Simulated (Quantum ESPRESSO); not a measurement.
# Electronic density of states of 1T-TiO₂ monolayer

1T-TiO₂ monolayer, a = 2.995 Å in the plane. Calculated in Quantum ESPRESSO with the LDA functional (a plane-wave cutoff of 544 eV and 12 × 12 × 1 k-points). The curves are smoothed (Gaussian, σ = 0.13 eV). Zero is the top of the valence band.

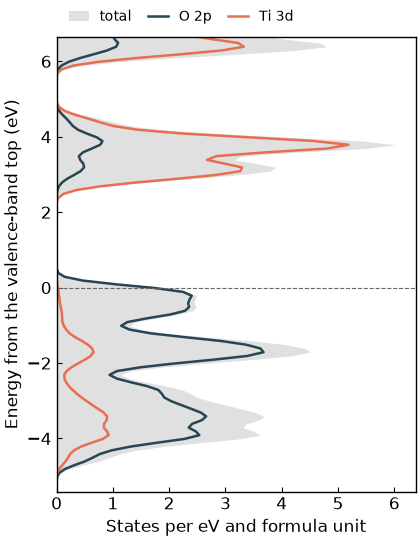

At the top of the valence band, within 1 eV of its edge, the states are nearly all O 2p (95 %). Above the gap of 2.7 eV, the first 1.5 eV of empty states are mainly Ti 3d (86 %) with O 2p (13 %). The upper valence band spans 4.8 eV and holds 12 electrons per formula unit. The highest peak of filled states in the plot, at about −1.7 eV, is mainly O 2p (82 %) with Ti 3d (14 %).

LDA as a rule gives too small a gap.

Wall times in the study that this comes from, which may hold more runs than are used here (LDA, TiO2, 3 atoms, k-mesh 12×12×1, cutoff 544.2 eV), all on 4 MPI ranks of Intel Xeon Platinum 8488C (Sapphire Rapids), shared host:

| program | run | wall time |
| --- | --- | --- |
| Quantum ESPRESSO's pw.x | SCF | 11 s |
| Quantum ESPRESSO's projwfc.x | projections | 1.4 s |

Each time is that of one step. Some steps read the files of earlier runs, which need not all be listed here.

[This study's Quantum ESPRESSO runs used version 7.5.]
